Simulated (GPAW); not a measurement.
# X-ray absorption near the O K edge of BaIrO₃: what the core hole does

BaIrO₃ (space group Pm3̄m, No. 221), a = 4.101 Å. Nearest to the absorbing atom are two Ir at 2.05 Å. GPAW gave the spectrum, with LDA and dipole transitions into the empty bands. The lines are broadened by a Gaussian of 0.9 eV full width that widens to 3.5 eV at 25 eV.

Both curves are for the same site and scaled to the same mean over the first 18 eV, so a change of the whole doesn't show. Each counts energy from its own Fermi level.

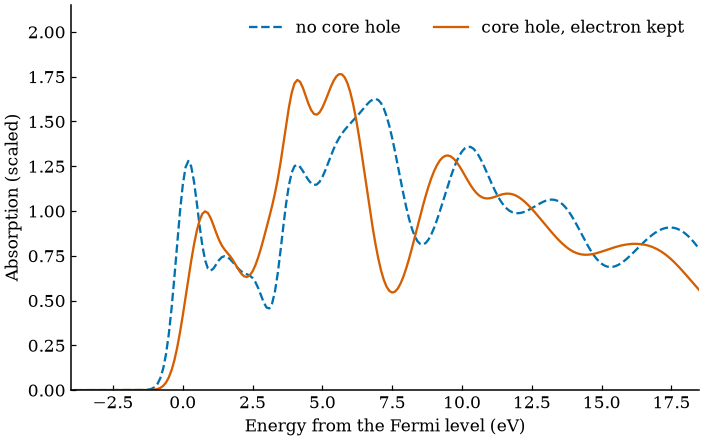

With the hole, the first 6 eV of the scaled curve hold 22 % more weight than without it. Point by point the curves differ by up to 54 % of the greatest height. A core hole attracts the excited electron and pulls the empty states of its atom down. With holes 5.8 Å apart the shape may not be converged with the size of the cell.

Values given without a source come from calculations.

Measured cost of the runs behind these results (GPAW, LDA, BaIrO3, cutoff 500 eV), all on 4 MPI ranks of AMD EPYC 7R32 (Zen 2), shared host:

| run | atoms | k-mesh | spectrum's k-mesh | empty bands | core hole | wall time |
| --- | --- | --- | --- | --- | --- | --- |
| SCF | 5 | 6×6×6 | – | – | – | 14 s |
| core-level spectrum | 5 | 8×8×8 | 6×6×6 | 49 | – | 35 s |
| core-level spectrum | 10 | 5×5×5 | 6×6×6 | 95 | XCH | 71 s |
